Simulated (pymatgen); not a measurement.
# CuRh₂Se₄: X-ray and neutron lines compared

CuRh₂Se₄, cubic, space group Fd3̄m (No. 227), a = 10.304 Å (computed by DFT). Both patterns were computed from this one structure by kinematic theory, for Cu Kα radiation (1.5418 Å) and neutrons of 1.5402 Å (nuclear scattering alone). The axis Q = 4π sin θ/λ doesn’t depend on the wavelength, so lines of the same planes stand at the same place.

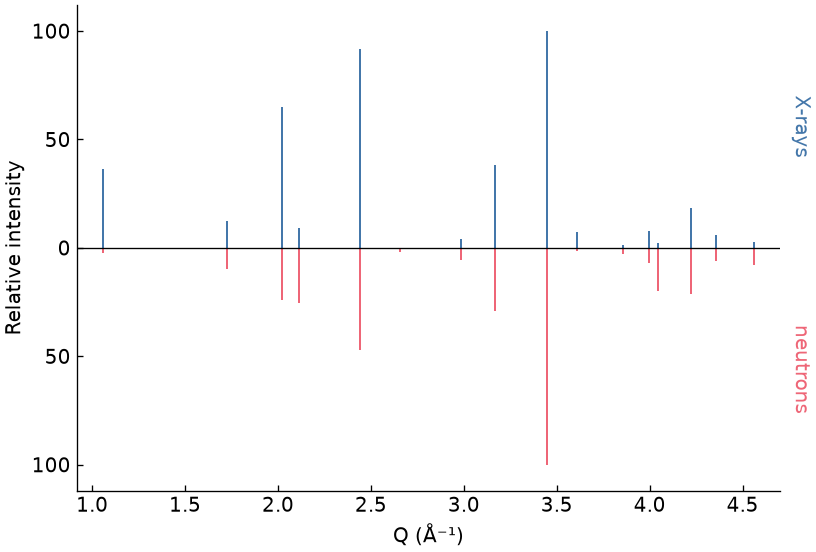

(440), at d = 1.821 Å, is the strongest line with both in the range shown. (400) goes from 91 % with X-rays to 47 % with neutrons. X-rays scatter from electrons, so Rh with 45 of them outweighs Cu with 29, and the atoms' scattering falls off towards high Q. Neutrons scatter from nuclei, without such a fall-off, and with scattering lengths that have nothing to do with the number of electrons: 5.9 fm for Rh, 8.0 fm for Se and 7.7 fm for Cu. The X-ray pattern was computed with B factors of 0.6 to 0.9 Å², the neutron pattern with the atoms at rest. Both patterns are scaled to their strongest line in the range shown; lines under about 0.5 % are missing.

What the underlying runs cost (pymatgen, CuRh2Se4), all on 1 thread of Arm Neoverse V2, shared host:

| run | wall time |
| --- | --- |
| X-ray powder pattern | 1.5 s |
| neutron powder pattern | 1.2 s |
